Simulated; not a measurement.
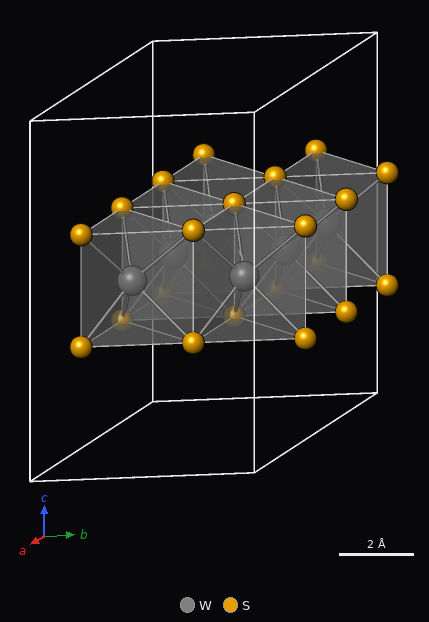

**Figure 1.** The structure as given in the input (polyhedral view of the 3 × 2 repeat of the cell, with the vacuum cut short, seen slightly off an axis; polyhedra are completed across the faces of the cell).

Band-structure calculation of WS₂ (part 1 of 2)

- system: WS₂ (P-6m2, 3 atoms in the cell)
- method: DFT, HSE06, plane waves, PAW, no spin polarisation (unnamed code)

The structure derives from a Materials Project entry. The geometry comes from this level: r2scan-rvv10 (a point of a series of strains). It belongs to a series of runs on one base structure; here: hydrostatic strain -2.2%. Figures and captions count atoms from 1; the log counts them from 0 in places.

Output:
```
Warning: output.stress: scf.convergence.dr2_threshold = 1e-7 eV (the SCF's general default) is looser than the 3e-10 eV advised for a printed stress (1e-10 eV for each atom of the cell: 3). What an SCF threshold leaves in a stress goes as its square root, and in the free energy as the threshold itself, and one threshold admits the most on a small cell: of the crystals measured, under no hybrid functional and no lock of the moments, on runs that ended without the residual-converged pass, on stresses that held no estimate of that error, the worst erred by over 100 MPa in a component at 1e-7 eV an atom and by under 5 at 1e-10. Set scf.convergence.dr2_threshold to 3e-10 eV or tighter. The threshold is an SCF's pass mark: one that does not reach it within its budget of iterations ends unconverged, or closes short of it on a stop that the run arms, and scf.convergence.dr2_threshold's page says what that costs each kind of run
Warning: output.stress: scf.exx.energy_threshold = 1e-6 eV is looser than the 3e-8 eV advised for a stress under a hybrid functional (1e-8 eV for each atom of the cell: 3). Every SCF of the exchange loop can meet its threshold on dr2 while the loop round them stops early: no threshold on dr2 bounds what that leaves in the stress. Set scf.exx.energy_threshold to 3e-8 eV or tighter. The threshold is the loop's pass mark: a loop that does not reach it within its budget of cycles ends unconverged, and scf.exx.energy_threshold's page has the law
scf.n_extra_bands = 4 over 13 filled bands (N_el = 26.0): the run solves 17 bands
Engine: dft, x86_64-unknown-linux-gnu
Pseudopotentials: kind: paw
Pseudopotential: W, paw, valence charge 14, recommended cutoff 420 eV (normal), W.paw
Pseudopotential: S, paw, valence charge 6, recommended cutoff 420 eV (normal), S.paw
Functional definition: HSE06
  parameter a = 0.25
  parameter omega = 0.11/bohr
  exchange = pbe_x - a*pbe_x_sr(omega) + a*exact_x_sr(omega)
  correlation = pbe_c
davidson cushion auto → on  (no smearing: the cushion is to keep the highest requested band from converging to the state above it; pin scf.eigensolver.cushion to override)
Crystal: 3 atoms, lattice volume = 137.938 Å³
Basis set: ecut = 420 eV, 2671 PW (Γ), exchange–correlation on 48×48×240 points (8 copies of the dense FFT grid, shifted against one another)
Bands: 17, of which v1, the nominal top of the filled ones, is band 13 counted from 1 (12 counted from 0)
Symmetry: 12 space group operations
Space group: P-6m2 (ITA 187), of the structure as read, at distance tolerance 5.2e-5 Å
k-points: 14 of 72 (time reversal used)
Non-local potential: W, projectors of the file, l = 0: 3, l = 1: 2, l = 2: 2, l = 3: 1
Non-local potential: S, projectors of the file, l = 0: 2, l = 1: 2, l = 2: 2
PAW form: soft (Blöchl's): semilocal exchange-correlation on the pseudo side does not see the compensation charge
PAW frozen core: W, regenerated for the run's functional, and the local potential with it (the file was generated under x = pbe(κ = 0.804, μ = 0.2195149727645171), c = pbe(β = 0.06672455060314922))
PAW frozen core: S, regenerated for the run's functional, and the local potential with it (the file was generated under x = pbe(κ = 0.804, μ = 0.2195149727645171), c = pbe(β = 0.06672455060314922))
PAW one-centre angular grid: W, 590 points (default); XC on 64 Gauss nodes
PAW one-centre angular grid: S, 110 points (default); XC on 64 Gauss nodes
Initial density: superposition of atomic densities (neutral atoms: chi_scale 0, normalization atom), corrected by the library's trained network
Initial wavefunctions: pseudopotential atomic-orbital guess
Functional: x = pbe(κ = 0.804, μ = 0.2195149727645171), c = pbe(β = 0.06672455060314922), warm-up for x = pbe(κ = 0.804, μ = 0.2195149727645171) + 0.25 (exact − pbe) at short range (hse, ω = 0.20786987370883472 Å⁻¹), c = pbe(β = 0.06672455060314922); HSE06 as pw.x's `hse` composes it (authors' and Libxc's form: `xc: wpbeh`)
SCF iter   1: F=—  HF=-12191.339430 eV  |F-HF|=—  |Δ(HF+E_count)|=         —  Δρ=3.74e-3  dr2=1.00e-2  ethr=1.77e-3  ⟨swp⟩=5.8  Hψ=1071  notcnv=0
preconditioner: auto → none  [insulator: Δε(μ)=1.959 eV  Ē_g=8.991 eV  n_scr=10 (ndim 8)  ℏωp=13.4 eV  f_vac=0.598]
SCF iter   2: F=—  HF=-12191.343834 eV  |F-HF|=—  |Δ(HF+E_count)|=   4.40e-3  Δρ=1.88e-3  dr2=4.08e-3  ethr=3.86e-5  ⟨swp⟩=3.8  Hψ=696  notcnv=0
SCF iter   3: F=—  HF=-12191.347542 eV  |F-HF|=—  |Δ(HF+E_count)|=   3.71e-3  Δρ=1.70e-3  dr2=1.23e-2  ethr=1.57e-5  ⟨swp⟩=4.0  Hψ=718  notcnv=0  recentre
iter 4 solved again at ethr=4.76e-7 eV; its pass at ethr=1.57e-5 eV (dr2=1.24e-4 eV) is discarded
SCF iter   4: F=-12191.346350 eV  HF=-12191.346233 eV  |F-HF|=1.16e-4  |Δ(HF+E_count)|=   1.31e-3  Δρ=4.36e-4  dr2=1.25e-4  ethr=4.76e-7  ⟨swp⟩=3.0  Hψ=1221  notcnv=0
SCF 1 stopped early in 4 iterations: F = -12191.346350 eV  dr2 = 1.25e-4
  greatest PAW one-centre occupation: 0.999 electrons in one spin orbital (limit 2), on the W atom at site 0 (counted from 0), in its partial waves of l = 0
Initial density: handed on by an earlier stage of this run
Initial wavefunctions: those handed on with the density
Functional: x = pbe(κ = 0.804, μ = 0.2195149727645171) + 0.25 (exact − pbe) at short range (hse, ω = 0.20786987370883472 Å⁻¹), c = pbe(β = 0.06672455060314922); HSE06 as pw.x's `hse` composes it (authors' and Libxc's form: `xc: wpbeh`)
Exchange kernel: α = 0.2500, screened, ω = 0.2079 Å⁻¹, Wigner–Seitz truncation, v(0) = 1043.7935 eV·Å³, q-mesh 6×6×2, nearest image of the exchange supercell L = 18.61 Å, pair-density grid 15×15×75, without the augmentation charges, whose exchange is taken in its separable form by FFT convolution over the k-point mesh (sized by the pseudopotential files, 18×18×120 at the most), smooth part of the exact exchange by density-matrix convolution
Frozen-core exchange: fock
SCF iter   1: F=—  HF=-12193.439605 eV  |F-HF|=—  |Δ(HF+E_count)|=         —  Δρ=4.31e-3  dr2=4.55e-2  ethr=4.82e-6  ⟨swp⟩=6.8  Hψ=1173  notcnv=0
preconditioner: auto → none  [insulator: Δε(μ)=2.486 eV  Ē_g=10.481 eV  n_scr=10 (ndim 8)  ℏωp=13.4 eV  f_vac=0.598]
SCF iter   2: F=—  HF=-12193.441432 eV  |F-HF|=—  |Δ(HF+E_count)|=   1.83e-3  Δρ=3.80e-3  dr2=7.84e-2  ethr=4.82e-6  ⟨swp⟩=5.0  Hψ=990  notcnv=0
SCF iter   3: F=—  HF=-12193.428103 eV  |F-HF|=—  |Δ(HF+E_count)|=   1.33e-2  Δρ=1.18e-3  dr2=1.68e-3  ethr=4.82e-6  ⟨swp⟩=4.6  Hψ=900  notcnv=0
SCF iter   4: F=—  HF=-12193.433284 eV  |F-HF|=—  |Δ(HF+E_count)|=   5.18e-3  Δρ=6.12e-4  dr2=3.09e-4  ethr=4.46e-6  ⟨swp⟩=3.1  Hψ=743  notcnv=0
SCF iter   5: F=—  HF=-12193.433187 eV  |F-HF|=—  |Δ(HF+E_count)|=   9.67e-5  Δρ=2.09e-4  dr2=3.61e-5  ethr=1.12e-6  ⟨swp⟩=3.0  Hψ=635  notcnv=0
SCF iter   6: F=—  HF=-12193.433291 eV  |F-HF|=—  |Δ(HF+E_count)|=   1.04e-4  Δρ=8.30e-5  dr2=9.36e-6  ethr=9.50e-8  ⟨swp⟩=3.6  Hψ=696  notcnv=0
SCF iter   7: F=-12193.433288 eV  HF=-12193.433289 eV  |F-HF|=9.96e-7  |Δ(HF+E_count)|=   2.51e-6  Δρ=7.17e-6  dr2=6.20e-7  ethr=3.40e-8  ⟨swp⟩=3.0  Hψ=570  notcnv=0
SCF 2 stopped early in 7 iterations: F = -12193.433288 eV  dr2 = 6.20e-7
  Residual-converged pass: ⟨swp⟩=5.0  Hψ=843  notcnv=0  max |occ|·‖R‖ = 6.6e-6 eV (tolerance 6.7e-6 eV)  dr2=6.21e-7  dr2_onsite=2.45e-9  max |Δocc| = 0.0e0
hybrid outer 1: dexx = +6.629e-3 eV, tail = 7.87e-6 eV
Exchange kernel: α = 0.2500, screened, ω = 0.2079 Å⁻¹, Wigner–Seitz truncation, v(0) = 1043.7935 eV·Å³, q-mesh 6×6×2, nearest image of the exchange supercell L = 18.61 Å, pair-density grid 15×15×75, without the augmentation charges, whose exchange is taken in its separable form by FFT convolution over the k-point mesh (sized by the pseudopotential files, 18×18×120 at the most), smooth part of the exact exchange by density-matrix convolution
Frozen-core exchange: fock
SCF iter   1: F=—  HF=-12193.433259 eV  |F-HF|=—  |Δ(HF+E_count)|=         —  Δρ=2.94e-5  dr2=7.49e-7  ethr=1.51e-7  ⟨swp⟩=3.0  Hψ=623  notcnv=0
preconditioner: auto → none  [insulator: Δε(μ)=2.530 eV  Ē_g=10.434 eV  n_scr=10 (ndim 8)  ℏωp=13.4 eV  f_vac=0.599]
SCF iter   2: F=—  HF=-12193.433259 eV  |F-HF|=—  |Δ(HF+E_count)|=   2.67e-7  Δρ=9.83e-6  dr2=5.70e-8  ethr=2.67e-9  ⟨swp⟩=3.4  Hψ=710  notcnv=0
SCF iter   3: F=—  HF=-12193.433259 eV  |F-HF|=—  |Δ(HF+E_count)|=   8.23e-8  Δρ=1.96e-6  dr2=5.13e-9  ethr=1.75e-10  ⟨swp⟩=3.7  Hψ=698  notcnv=0
SCF iter   4: F=-12193.433259 eV  HF=-12193.433259 eV  |F-HF|=2.18e-11  |Δ(HF+E_count)|=   1.12e-9  Δρ=2.28e-7  dr2=1.28e-10  ethr=1.65e-11  ⟨swp⟩=3.0  Hψ=563  notcnv=0
SCF 3 converged in 4 iterations: F = -12193.433259 eV  dr2 = 1.28e-10
  Residual-converged pass: ⟨swp⟩=4.0  Hψ=702  notcnv=0  max |occ|·‖R‖ = 5.3e-7 eV (tolerance 5.4e-7 eV)  dr2=1.21e-10  dr2_onsite=2.65e-12  max |Δocc| = 0.0e0
  greatest PAW one-centre occupation: 0.998 electrons in one spin orbital (limit 2), on the W atom at site 0 (counted from 0), in its partial waves of l = 0
```

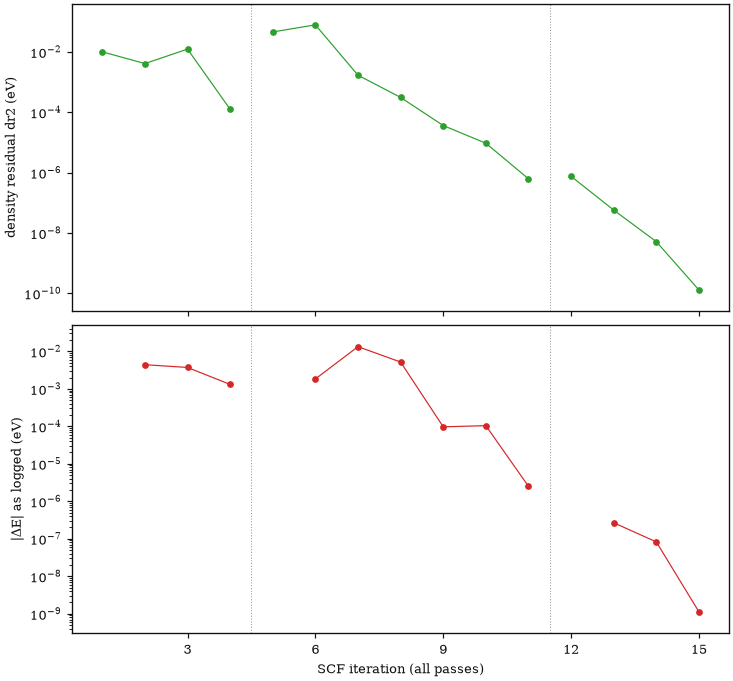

**Figure 2.** Convergence of the self-consistent field: density residual dr2 and size of the energy change against the SCF iteration. The run starts with a semilocal functional; after that each stretch between dotted lines is one SCF of the hybrid functional between two exact rebuilds of the exchange operator by the outer loop. Early passes are stopped at a loose threshold. The passes take 4, 7 and 4 iterations.

```
hybrid outer 2: dexx = +1.562e-7 eV, tail = 3.62e-9 eV, Δε = 1.67e-3 eV (about 3.53e-5 eV left of the loop's levels), ΔF = 3.92e-4 eV/Å (tail 1.15e-4)
NSCF: frozen V_eff on 7 k-points
WARN: The output density's exchange-correlation potential varies sharply where the density is thin. Do not read a vacuum level from v_tot or v_xc, or from such a field of the output density. On a cell that repeats whose density bears no net charge and no dipole along the vacuum's axis use v_es (v_loc + v_h of the components); under efield.dipole_correction with no amplitude use v_es + v_field, which holds any external_charges[].barrier, or the levels of the report's work_function block, which leave it out; under a non-zero efield.amplitude the vacuum is tilted and has no level; on a cell that repeats and bears such a dipole with no correction it is tilted too, and efield.dipole_correction with no amplitude gives each side of its ramp a level where efield: is served; in a cell that repeats whose density bears a net charge (total_charge, or a fill off its count) it is curved and has none; of a slab under crystal.periodic whose density bears no net charge use v_es, which has a level on each side, short of where the two are joined; of another it falls or rises all the way out and has none; of a slab beside external_charges read slab_vacuum_level instead, which it has where they leave it neutral. The grid or the basis barely resolves most such structure, and the values can differ between equally converged runs; as a rule a tighter scf.convergence.dr2_threshold does not remove it. Where the density itself ripples (under the LDA too) a higher basis.ecutwfc lessens it. The files hold the spikes' plane waves up to the density's cutoff. Files: v_tot_of_output_density and the like, and their columns of v_z.tsv (output.write_potential); v_xc_of_output_density and the like, and their columns of v_comp_z.tsv (output.write_potential_components). Measured: with its Gaussian average of σ = 0.25 Å subtracted twice, the exchange-correlation potential is over 0.1 eV at 7 of the grid points where the equally averaged density (valence and model cores) is under 1e-3 e/Å³, and 0.131 eV at the most among them, at an averaged density of 1.4e-8 e/Å³. See output.write_potential in the manual, Limitations
hybrid SCF converged: 2 outer / 11 inner (+4 warm-up), last move |dexx| = 1.56e-7 eV, tail = 3.62e-9 eV
Stability not checked: this state was not tested for a lower state beside it, because the functional holds exact exchange (a hybrid, or Hartree-Fock), whose exchange loop this test does not read (fock_operator; see scf.lower_state_search)
Free energy (F): -12193.433259 eV
Frozen-core exchange: fock
Harris-Foulkes:  -12193.433259 eV  (|F-HF|=2.18e-11)
Internal energy: -12193.433259 eV  (E = F + TS)
E sigma→0 (E₀):  -12193.433259 eV
Fermi energy:    0.424418 eV
--- Per-component energies (eV) ---
  E_band       = -498.975627
  E_kinetic    = 666.810527
  E_local      = -12422.385310  (includes V_loc(G=0)·N_el)
  E_nonlocal   = 58.013236
  E_hartree    = 5895.936381
  E_xc         = -369.645501
  E_vxc        = -331.813289  (∫ρ·V_xc dr)
  E_exx        = -63.540271  (= α·E_x^exact, valence–valence)
  E_paw        = -9793.894186  (= ΣΔE_a)
  E_vpaw       = -134.392799  (= ΣTr[D̂ρ^β])
  E_aug_tail   = -0.000061  (compensation charges beyond the density's cutoff)
  E_ewald      = 3838.381461
  E_core_change = -3.109535  (= ΣΔE_core)
  E_smearing   = -0.000000  (= −TS)
  E_closure    = -0.000000  (closes the sum)
  Σ components = -12193.433259   (vs F -12193.433259, Δ=1.82e-12)
--- Forces (eV/Å), atoms counted from 1 ---
  atom   1  W      0.00000000     0.00000000     0.00000000
  atom   2  S     -0.00000000     0.00000000     0.19447329
  atom   3  S      0.00000000     0.00000000    -0.19447329
  max |Σ_I F_I| component: 3.70e-17 eV/Å
--- Stress (GPa, compression-positive) ---
        2.079536       0.000000       0.000000
        0.000000       2.079536       0.000000
        0.000000       0.000000      -0.717322
  P = ⅓ Tr σ = 1.1472 GPa (11.472 kbar)
--- Band table (eV; the first three rows and the last of 14) ---
  k-point 0: bands = ["-77.2823", "-40.2421", "-39.9387", "-39.9387", "-16.2979", "-14.4821", "-7.0638", "-2.7287", "-2.7287", "-2.3572", "-1.2131", "-1.2131", "0.0444", "4.2737", "4.2737", "4.3394", "4.3394"]
  k-point 1: bands = ["-77.2823", "-40.2422", "-39.9387", "-39.9387", "-16.2979", "-14.4821", "-7.0638", "-2.7287", "-2.7287", "-2.3573", "-1.2131", "-1.2131", "0.0444", "4.2737", "4.2737", "4.3394", "4.3394"]
  k-point 2: bands = ["-77.2746", "-40.2171", "-40.0760", "-39.9702", "-15.7611", "-14.2772", "-6.4368", "-3.9077", "-3.3515", "-2.2108", "-1.9547", "-1.3179", "-0.2302", "3.3906", "3.9473", "4.1683", "5.0902"]
  k-point 13: bands = ["-77.2476", "-40.3255", "-40.2951", "-40.1284", "-13.2981", "-13.2523", "-6.3375", "-5.8616", "-4.8301", "-4.0854", "-3.4852", "-2.5801", "0.4244", "3.1436", "4.4035", "5.4453", "7.4516"]
```

Timing: the HSE06 single point behind this (3 atoms in its input) took 2.4 min on 4 threads of Intel Xeon at 2.5 GHz (Skylake/Cascade Lake), with a peak memory of 2.1 GiB. The command was `dft run input.yaml --threads 4 --pin off --max-ram 4608MiB --backend cpu --events-out ev --progress --plain --runs-dir out`. The host was shared, so the time is rough. The unnamed code was a development build.
